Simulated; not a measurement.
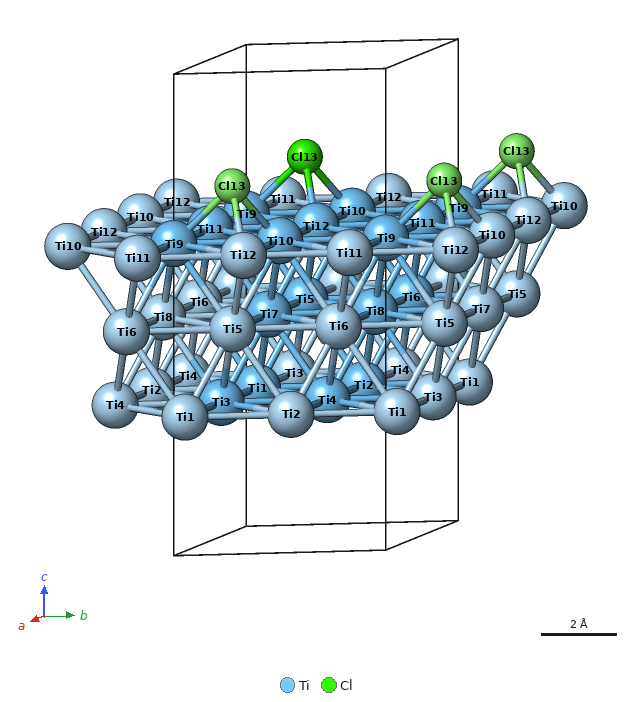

*The starting structure (ball-and-stick view of the cell of the calculation, with the vacuum cut short, seen slightly off an axis; neighbours outside the cell are drawn fainter; atoms are numbered from 1 in the order of the input). An atom can appear more than once, as a periodic image.*

Near neighbours in the periodic cell (some may lie outside the picture): Ti has 9 Ti at 2.80 to 2.91 Å; Ti has 12 Ti at 2.80 to 2.91 Å; Ti has 1 Cl at 2.35 Å and 9 Ti at 2.80 to 2.91 Å; Cl has 3 Ti at 2.35 Å.

**Ti$_{12}$Cl: geometry relaxation (part 1 of 2)**

Ti$_{12}$Cl (slab, 13 atoms in the cell), computed with DFT PBE, scalar-relativistic, plane waves, PAW, PAW set soft_1, no spin polarisation.

The structure derives from an entry of the Crystallography Open Database. The input holds or restrains some coordinates. Forces given for the steps count only the free coordinates. Figures and captions count atoms from 1; the log counts them from 0 in places.

The program's output:
```
Engine: dft, aarch64-unknown-linux-gnu
Pseudopotentials: kind: paw
Pseudopotential: Ti, paw, valence charge 12, recommended cutoff 420 eV (normal), [file]
Pseudopotential: Cl, paw, valence charge 7, recommended cutoff 420 eV (normal), [file]
Functional definition: PBE
  parameter kappa = 0.804
  parameter beta = 0.06672455060314922
  exchange = pbe_x(kappa = kappa, mu = beta*pi^2/3)
  correlation = pbe_c(beta = beta)
Crystal: 13 atoms, lattice volume = 585.508 Å³
Basis set: ecut = 420 eV, 11479 PW (Γ), exchange–correlation on 80×80×270 points (8 copies of the dense FFT grid, shifted against one another)
Bands: 91, of which v1, the nominal top of the filled ones, is band 76 counted from 1 (75 counted from 0)
Symmetry: 6 space group operations
Space group: P3m1 (ITA 156), of the structure as read, at distance tolerance 8.4e-5 Å
k-points: 7 of 36 (time reversal used)
Non-local potential: Ti, projectors of the file, l = 0: 3, l = 1: 2, l = 2: 3, l = 3: 1
Non-local potential: Cl, projectors of the file, l = 0: 2, l = 1: 2, l = 2: 1
PAW form: soft (Blöchl's): semilocal exchange-correlation on the pseudo side does not see the compensation charge
PAW one-centre angular grid: Ti, 590 points (default); XC on 64 Gauss nodes
PAW one-centre angular grid: Cl, 110 points (default); XC on 64 Gauss nodes
Initial density: superposition of atomic densities (neutral atoms: chi_scale 0, normalization atom)
Initial wavefunctions: pseudopotential atomic-orbital guess
Functional: x = pbe(κ = 0.804, μ = 0.2195149727645171), c = pbe(β = 0.06672455060314922)
SCF iter   1: F=—  HF=-31084.323872 eV  |F-HF|=—  |Δ(HF+E_count)|=         —  Δρ=5.76e-2  dr2=1.67e2  ethr=3.10e-3  p=-0.000 e·Å  D=-1.39e-6 V/Å  ΔV_dip=0.00 eV  dr2_dipole=6.44e-1  V_vac-E_F(+/−)=7.92/7.92 eV  ⟨swp⟩=10.0  Hψ=3269  notcnv=0
efield: sawtooth ramp at fractional position 0.8336 (placed from the atoms, in the widest stretch of the axis that holds none; the zero of the levels goes with the place), width 0.0400; the density the first Hamiltonian is built on has a dipole p = -0.000 e·Å; the dipole correction subtracts the counter field D = -1.39e-6 V/Å, which shifts the + side's vacuum level by +0.00 eV against the − side's; the planar-averaged density in the ramp window peaks in size at 1.5e-6 e/Å³
preconditioner: auto → LDOS  [metal: Δε(μ)=0.006 eV  Ē_g=3.461 eV  σ=0.100 eV  W_gap=0.03  n_scr=84 (ndim 8)  ℏωp=11.4 eV  f_vac=0.529  D(μ)=15.80/eV (n_scr^D=98)  β→1.0]
SCF iter   2: F=—  HF=-31080.339356 eV  |F-HF|=—  |Δ(HF+E_count)|=    3.98e0  Δρ=5.09e-2  dr2=1.51e2  ethr=3.10e-3  p=0.326 e·Å  D=1.01e-1 V/Å  ΔV_dip=-2.01 eV  dr2_dipole=1.21e0  V_vac-E_F(+/−)=0.82/2.84 eV  ⟨swp⟩=8.9  Hψ=2781  notcnv=0  defer=19
SCF iter   3: F=—  HF=-31071.089113 eV  |F-HF|=—  |Δ(HF+E_count)|=    9.25e0  Δρ=8.49e-3  dr2=5.30e-1  ethr=3.10e-3  p=0.105 e·Å  D=3.24e-2 V/Å  ΔV_dip=-0.65 eV  dr2_dipole=4.64e-3  V_vac-E_F(+/−)=4.42/5.07 eV  ⟨swp⟩=4.9  Hψ=1654  notcnv=0  defer=32
SCF iter   4: F=—  HF=-31071.119739 eV  |F-HF|=—  |Δ(HF+E_count)|=   3.06e-2  Δρ=3.05e-3  dr2=1.53e-1  ethr=3.51e-4  p=0.106 e·Å  D=3.27e-2 V/Å  ΔV_dip=-0.65 eV  dr2_dipole=5.85e-4  V_vac-E_F(+/−)=4.26/4.92 eV  ⟨swp⟩=3.1  Hψ=1024  notcnv=0  defer=29
SCF iter   5: F=—  HF=-31071.122159 eV  |F-HF|=—  |Δ(HF+E_count)|=   2.42e-3  Δρ=1.74e-3  dr2=2.97e-2  ethr=1.01e-4  p=0.103 e·Å  D=3.20e-2 V/Å  ΔV_dip=-0.64 eV  dr2_dipole=1.10e-4  V_vac-E_F(+/−)=4.08/4.72 eV  ⟨swp⟩=2.3  Hψ=890  notcnv=0  defer=28
SCF iter   6: F=—  HF=-31071.123908 eV  |F-HF|=—  |Δ(HF+E_count)|=   1.75e-3  Δρ=4.52e-4  dr2=6.81e-3  ethr=1.97e-5  p=0.101 e·Å  D=3.13e-2 V/Å  ΔV_dip=-0.63 eV  dr2_dipole=1.75e-5  V_vac-E_F(+/−)=4.04/4.66 eV  ⟨swp⟩=2.6  Hψ=857  notcnv=0  defer=26
SCF iter   7: F=—  HF=-31071.125021 eV  |F-HF|=—  |Δ(HF+E_count)|=   1.11e-3  Δρ=3.89e-4  dr2=3.91e-3  ethr=4.51e-6  p=0.100 e·Å  D=3.08e-2 V/Å  ΔV_dip=-0.62 eV  dr2_dipole=1.41e-4  V_vac-E_F(+/−)=3.98/4.60 eV  ⟨swp⟩=3.1  Hψ=877  notcnv=0  defer=26
SCF iter   8: F=—  HF=-31071.124940 eV  |F-HF|=—  |Δ(HF+E_count)|=   8.07e-5  Δρ=1.81e-4  dr2=9.99e-4  ethr=2.59e-6  p=0.100 e·Å  D=3.08e-2 V/Å  ΔV_dip=-0.62 eV  dr2_dipole=1.51e-5  V_vac-E_F(+/−)=3.98/4.59 eV  ⟨swp⟩=1.7  Hψ=625  notcnv=0  defer=26
SCF iter   9: F=—  HF=-31071.124909 eV  |F-HF|=—  |Δ(HF+E_count)|=   3.15e-5  Δρ=4.52e-5  dr2=2.51e-5  ethr=6.62e-7  p=0.100 e·Å  D=3.08e-2 V/Å  ΔV_dip=-0.62 eV  dr2_dipole=8.33e-7  V_vac-E_F(+/−)=3.98/4.59 eV  ⟨swp⟩=2.0  Hψ=781  notcnv=0  defer=26
SCF iter  10: F=-31071.124915 eV  HF=-31071.124914 eV  |F-HF|=1.10e-6  |Δ(HF+E_count)|=   4.98e-6  Δρ=1.44e-5  dr2=1.92e-6  ethr=1.03e-8  p=0.100 e·Å  D=3.08e-2 V/Å  ΔV_dip=-0.62 eV  dr2_dipole=1.13e-10  V_vac-E_F(+/−)=3.98/4.59 eV  ⟨swp⟩=20.9  Hψ=3617  notcnv=0
SCF 1 converged in 10 iterations: F = -31071.124915 eV  dr2 = 1.92e-6
  greatest PAW one-centre occupation: 0.999 electrons in one spin orbital (limit 2), on the Ti atom at site 3 (counted from 0), in its partial waves of l = 0
relax step   1: F+E_penalty+E_count = -31071.12491475 eV  Δ(F+E_penalty+E_count) = +0.000e0 eV  max|allowed force component| = 2.020e0 eV/Å  Δτ_max = 0.0000 Å  (10 SCF iters, dr2 threshold 1.56e-5 eV, accepted)
Initial density: handed on by an earlier stage of this run
Initial wavefunctions: those handed on with the density
iter 1 solved again at ethr=1.39e-4 eV; its pass at ethr=3.10e-3 eV (dr2=2.10e-1 eV) is discarded
SCF iter   1: F=—  HF=-31071.294110 eV  |F-HF|=—  |Δ(HF+E_count)|=         —  Δρ=2.63e-3  dr2=1.56e-1  ethr=1.39e-4  p=0.100 e·Å  D=3.08e-2 V/Å  ΔV_dip=-0.62 eV  dr2_dipole=1.95e-2  V_vac-E_F(+/−)=3.97/4.58 eV  ⟨swp⟩=1.4  Hψ=1810  notcnv=0  defer=22
efield: sawtooth ramp at fractional position 0.8336 (handed on by an earlier solve), width 0.0400; the density the first Hamiltonian is built on has a dipole p = 0.100 e·Å; the dipole correction subtracts the counter field D = 3.08e-2 V/Å, which shifts the + side's vacuum level by -0.62 eV against the − side's; the planar-averaged density in the ramp window peaks in size at 5.3e-6 e/Å³
preconditioner: auto → LDOS  [metal: Δε(μ)=0.016 eV  Ē_g=2.584 eV  σ=0.100 eV  W_gap=0.09  n_scr=84 (ndim 8)  ℏωp=11.2 eV  f_vac=0.542  D(μ)=30.30/eV (n_scr^D=264)  β→1.0]
SCF iter   2: F=—  HF=-31071.285294 eV  |F-HF|=—  |Δ(HF+E_count)|=   8.82e-3  Δρ=1.15e-3  dr2=1.27e-2  ethr=1.04e-4  p=0.090 e·Å  D=2.77e-2 V/Å  ΔV_dip=-0.55 eV  dr2_dipole=6.83e-5  V_vac-E_F(+/−)=4.04/4.59 eV  ⟨swp⟩=2.0  Hψ=811  notcnv=0  defer=22
SCF iter   3: F=—  HF=-31071.284418 eV  |F-HF|=—  |Δ(HF+E_count)|=   8.76e-4  Δρ=6.79e-4  dr2=9.58e-3  ethr=8.41e-6  p=0.091 e·Å  D=2.81e-2 V/Å  ΔV_dip=-0.56 eV  dr2_dipole=9.03e-4  V_vac-E_F(+/−)=4.03/4.59 eV  ⟨swp⟩=3.0  Hψ=1270  notcnv=0  defer=22
SCF iter   4: F=—  HF=-31071.283969 eV  |F-HF|=—  |Δ(HF+E_count)|=   4.49e-4  Δρ=3.65e-4  dr2=3.52e-3  ethr=6.35e-6  p=0.088 e·Å  D=2.72e-2 V/Å  ΔV_dip=-0.54 eV  dr2_dipole=4.62e-4  V_vac-E_F(+/−)=4.05/4.59 eV  ⟨swp⟩=2.0  Hψ=747  notcnv=0  defer=22
SCF iter   5: F=—  HF=-31071.283846 eV  |F-HF|=—  |Δ(HF+E_count)|=   1.23e-4  Δρ=1.06e-4  dr2=3.22e-4  ethr=2.33e-6  p=0.086 e·Å  D=2.65e-2 V/Å  ΔV_dip=-0.53 eV  dr2_dipole=5.73e-5  V_vac-E_F(+/−)=4.06/4.59 eV  ⟨swp⟩=2.0  Hψ=726  notcnv=0  defer=22
SCF iter   6: F=-31071.283848 eV  HF=-31071.283849 eV  |F-HF|=6.75e-7  |Δ(HF+E_count)|=   3.31e-6  Δρ=2.37e-5  dr2=8.17e-6  ethr=6.62e-8  p=0.085 e·Å  D=2.62e-2 V/Å  ΔV_dip=-0.52 eV  dr2_dipole=1.86e-6  V_vac-E_F(+/−)=4.07/4.59 eV  ⟨swp⟩=14.0  Hψ=2972  notcnv=0
SCF 2 converged in 6 iterations: F = -31071.283848 eV  dr2 = 8.17e-6
relax step   2: F+E_penalty+E_count = -31071.28384847 eV  Δ(F+E_penalty+E_count) = -1.589e-1 eV  max|allowed force component| = 8.336e-1 eV/Å  Δτ_max = 0.1133 Å  (6 SCF iters, dr2 threshold 1.00e-4 eV, accepted)
SCF iter   1: F=—  HF=-31071.330073 eV  |F-HF|=—  |Δ(HF+E_count)|=         —  Δρ=1.98e-3  dr2=9.61e-2  ethr=6.87e-4  p=0.085 e·Å  D=2.62e-2 V/Å  ΔV_dip=-0.52 eV  dr2_dipole=1.19e-2  V_vac-E_F(+/−)=4.06/4.58 eV  ⟨swp⟩=2.4  Hψ=1066  notcnv=0  defer=22
efield: sawtooth ramp at fractional position 0.8336 (handed on by an earlier solve), width 0.0400; the density the first Hamiltonian is built on has a dipole p = 0.085 e·Å; the dipole correction subtracts the counter field D = 2.62e-2 V/Å, which shifts the + side's vacuum level by -0.52 eV against the − side's; the planar-averaged density in the ramp window peaks in size at 5.3e-6 e/Å³
preconditioner: auto → LDOS  [metal: Δε(μ)=0.021 eV  Ē_g=2.554 eV  σ=0.100 eV  W_gap=0.12  n_scr=84 (ndim 8)  ℏωp=11.2 eV  f_vac=0.540  D(μ)=30.14/eV (n_scr^D=264)  β→1.0]
SCF iter   2: F=—  HF=-31071.324739 eV  |F-HF|=—  |Δ(HF+E_count)|=   5.33e-3  Δρ=8.78e-4  dr2=9.85e-3  ethr=6.36e-5  p=0.075 e·Å  D=2.31e-2 V/Å  ΔV_dip=-0.46 eV  dr2_dipole=1.15e-3  V_vac-E_F(+/−)=4.13/4.59 eV  ⟨swp⟩=2.0  Hψ=921  notcnv=0  defer=22
SCF iter   3: F=—  HF=-31071.324257 eV  |F-HF|=—  |Δ(HF+E_count)|=   4.82e-4  Δρ=4.43e-4  dr2=3.53e-3  ethr=6.53e-6  p=0.075 e·Å  D=2.33e-2 V/Å  ΔV_dip=-0.47 eV  dr2_dipole=1.24e-4  V_vac-E_F(+/−)=4.12/4.59 eV  ⟨swp⟩=3.0  Hψ=877  notcnv=0  defer=22
SCF iter   4: F=—  HF=-31071.324031 eV  |F-HF|=—  |Δ(HF+E_count)|=   2.26e-4  Δρ=1.86e-4  dr2=1.12e-3  ethr=2.34e-6  p=0.073 e·Å  D=2.24e-2 V/Å  ΔV_dip=-0.45 eV  dr2_dipole=1.46e-4  V_vac-E_F(+/−)=4.14/4.59 eV  ⟨swp⟩=2.0  Hψ=804  notcnv=0  defer=22
SCF iter   5: F=—  HF=-31071.324028 eV  |F-HF|=—  |Δ(HF+E_count)|=   2.98e-6  Δρ=9.08e-5  dr2=3.08e-4  ethr=7.42e-7  p=0.071 e·Å  D=2.19e-2 V/Å  ΔV_dip=-0.44 eV  dr2_dipole=8.69e-5  V_vac-E_F(+/−)=4.15/4.59 eV  ⟨swp⟩=2.0  Hψ=795  notcnv=0  defer=22
SCF iter   6: F=—  HF=-31071.324032 eV  |F-HF|=—  |Δ(HF+E_count)|=   3.84e-6  Δρ=3.99e-5  dr2=4.37e-5  ethr=2.04e-7  p=0.070 e·Å  D=2.17e-2 V/Å  ΔV_dip=-0.43 eV  dr2_dipole=8.43e-6  V_vac-E_F(+/−)=4.15/4.59 eV  ⟨swp⟩=2.0  Hψ=690  notcnv=0  defer=22
SCF iter   7: F=-31071.324035 eV  HF=-31071.324035 eV  |F-HF|=4.90e-7  |Δ(HF+E_count)|=   3.09e-6  Δρ=7.82e-6  dr2=6.02e-7  ethr=2.88e-8  p=0.070 e·Å  D=2.16e-2 V/Å  ΔV_dip=-0.43 eV  dr2_dipole=1.27e-7  V_vac-E_F(+/−)=4.16/4.59 eV  ⟨swp⟩=15.1  Hψ=2542  notcnv=0
SCF 3 converged in 7 iterations: F = -31071.324035 eV  dr2 = 6.02e-7
relax step   3: F+E_penalty+E_count = -31071.32403520 eV  Δ(F+E_penalty+E_count) = -4.019e-2 eV  max|allowed force component| = 6.674e-2 eV/Å  Δτ_max = 0.0922 Å  (7 SCF iters, dr2 threshold 4.34e-5 eV, accepted)
SCF iter   1: F=—  HF=-31071.324061 eV  |F-HF|=—  |Δ(HF+E_count)|=         —  Δρ=1.87e-4  dr2=7.23e-4  ethr=6.77e-6  p=0.070 e·Å  D=2.16e-2 V/Å  ΔV_dip=-0.43 eV  dr2_dipole=4.97e-5  V_vac-E_F(+/−)=4.16/4.59 eV  ⟨swp⟩=2.0  Hψ=979  notcnv=0
efield: sawtooth ramp at fractional position 0.8336 (handed on by an earlier solve), width 0.0400; the density the first Hamiltonian is built on has a dipole p = 0.070 e·Å; the dipole correction subtracts the counter field D = 2.16e-2 V/Å, which shifts the + side's vacuum level by -0.43 eV against the − side's; the planar-averaged density in the ramp window peaks in size at 5.4e-6 e/Å³
preconditioner: auto → LDOS  [metal: Δε(μ)=0.021 eV  Ē_g=2.540 eV  σ=0.100 eV  W_gap=0.12  n_scr=84 (ndim 8)  ℏωp=11.2 eV  f_vac=0.540  D(μ)=30.12/eV (n_scr^D=264)  β→1.0]
SCF iter   2: F=—  HF=-31071.323975 eV  |F-HF|=—  |Δ(HF+E_count)|=   8.65e-5  Δρ=8.11e-5  dr2=6.71e-5  ethr=4.79e-7  p=0.069 e·Å  D=2.12e-2 V/Å  ΔV_dip=-0.42 eV  dr2_dipole=1.56e-6  V_vac-E_F(+/−)=4.16/4.59 eV  ⟨swp⟩=3.0  Hψ=939  notcnv=0
SCF iter   3: F=—  HF=-31071.324341 eV  |F-HF|=—  |Δ(HF+E_count)|=   3.66e-4  Δρ=4.68e-5  dr2=4.60e-5  ethr=4.44e-8  p=0.069 e·Å  D=2.13e-2 V/Å  ΔV_dip=-0.43 eV  dr2_dipole=3.73e-6  V_vac-E_F(+/−)=4.16/4.59 eV  ⟨swp⟩=3.0  Hψ=1025  notcnv=0
SCF iter   4: F=—  HF=-31071.324340 eV  |F-HF|=—  |Δ(HF+E_count)|=   1.30e-6  Δρ=2.56e-5  dr2=1.98e-5  ethr=3.05e-8  p=0.069 e·Å  D=2.12e-2 V/Å  ΔV_dip=-0.42 eV  dr2_dipole=2.76e-6  V_vac-E_F(+/−)=4.16/4.59 eV  ⟨swp⟩=2.0  Hψ=743  notcnv=0
SCF iter   5: F=—  HF=-31071.324339 eV  |F-HF|=—  |Δ(HF+E_count)|=   3.12e-7  Δρ=9.15e-6  dr2=2.87e-6  ethr=1.31e-8  p=0.068 e·Å  D=2.11e-2 V/Å  ΔV_dip=-0.42 eV  dr2_dipole=6.80e-7  V_vac-E_F(+/−)=4.17/4.59 eV  ⟨swp⟩=2.0  Hψ=797  notcnv=0
SCF iter   6: F=—  HF=-31071.324339 eV  |F-HF|=—  |Δ(HF+E_count)|=   1.25e-7  Δρ=2.22e-6  dr2=1.05e-7  ethr=1.90e-9  p=0.068 e·Å  D=2.11e-2 V/Å  ΔV_dip=-0.42 eV  dr2_dipole=1.93e-8  V_vac-E_F(+/−)=4.17/4.59 eV  ⟨swp⟩=2.0  Hψ=778  notcnv=0
SCF iter   7: F=-31071.324339 eV  HF=-31071.324339 eV  |F-HF|=9.61e-9  |Δ(HF+E_count)|=   7.75e-8  Δρ=6.62e-7  dr2=3.44e-9  ethr=6.62e-11  p=0.068 e·Å  D=2.11e-2 V/Å  ΔV_dip=-0.42 eV  dr2_dipole=7.29e-10  V_vac-E_F(+/−)=4.17/4.59 eV  ⟨swp⟩=11.4  Hψ=2375  notcnv=0
SCF 4 converged in 7 iterations: F = -31071.324339 eV  dr2 = 3.44e-9
relax step   4: F+E_penalty+E_count = -31071.32433944 eV  Δ(F+E_penalty+E_count) = -3.042e-4 eV  max|allowed force component| = 2.698e-3 eV/Å  Δτ_max = 0.0095 Å  (7 SCF iters, accepted)
```

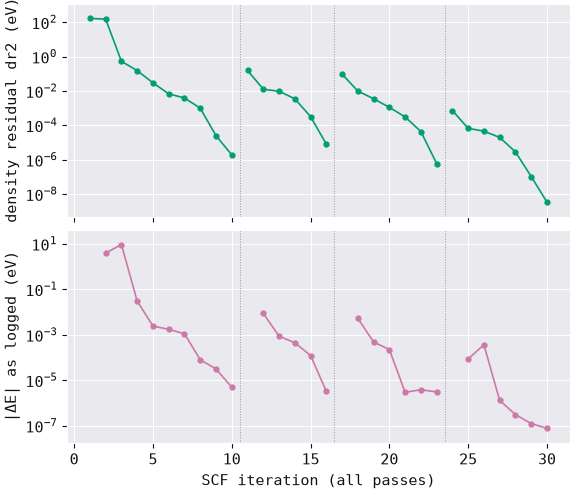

*Convergence of the self-consistent field: density residual dr2 and size of the energy change against the SCF iteration. The dotted lines part the SCF passes of the relaxation: geometry steps, rejected trials and re-solves on a re-selected basis.*

The passes take 10, 6, 7 and 7 iterations.

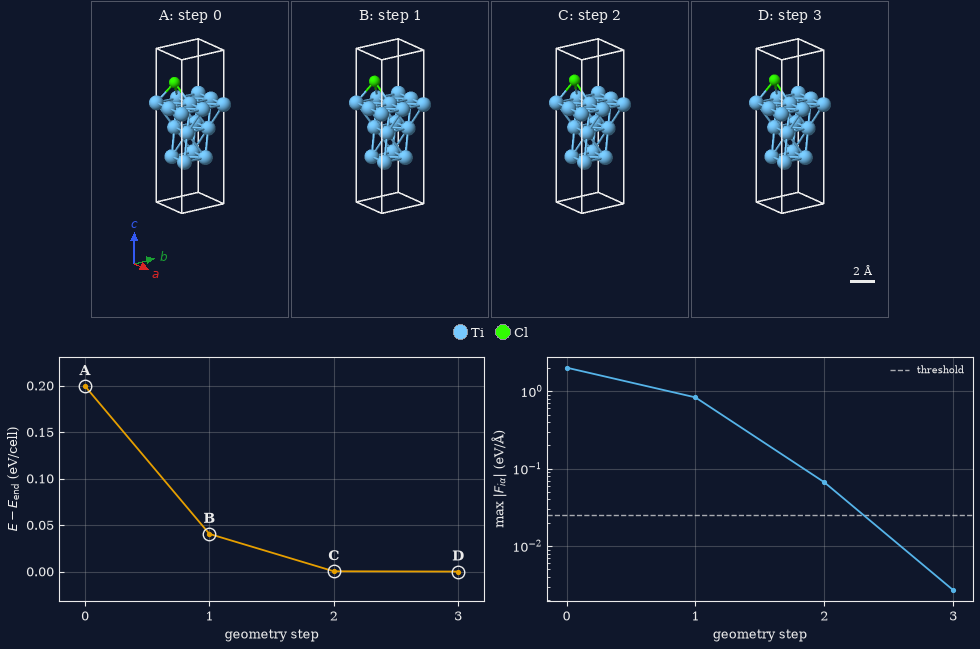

*Frames of the restrained relaxation (ball-and-stick view of the cell of the calculation, with the vacuum cut short, seen slightly off an axis) above the curves, on which the letters mark them (the first geometry is step 0 here and step 1 in the log).*

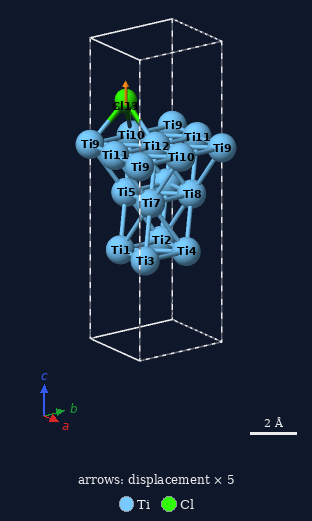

*Start (faint) and end (solid) with the displacements as orange arrows, magnified 5 times (ball-and-stick view of the cell of the calculation, with the vacuum cut short, seen slightly off an axis).*

The largest move is that of Cl13, 0.21 Å. Ti stays in place. The lattice vectors keep their values. Among the contacts that change: Ti10–Cl13 2.351 → 2.507 Å. Among the angles that change: Ti9–Cl13–Ti10 76.4° → 70.9°. The energy falls by 0.199 eV per cell of the calculation in 3 geometry steps. Largest force component: 2 eV/Å at the start, 0.0027 eV/Å at the end. (Atoms are counted from 1 in the order of the input.)

Time and hardware: a run of the PBE relaxation behind this (13 atoms in its input) took 38 s (wall time) on 2 threads of Intel Xeon 6975P-C (Granite Rapids), with a peak memory of 1.1 GiB. The command was `dft run input.yaml --threads 2 --pin off --max-ram 6144MiB --backend cpu --events-out ev --progress --plain --runs-dir out`. The host was shared, and the program was a development build.
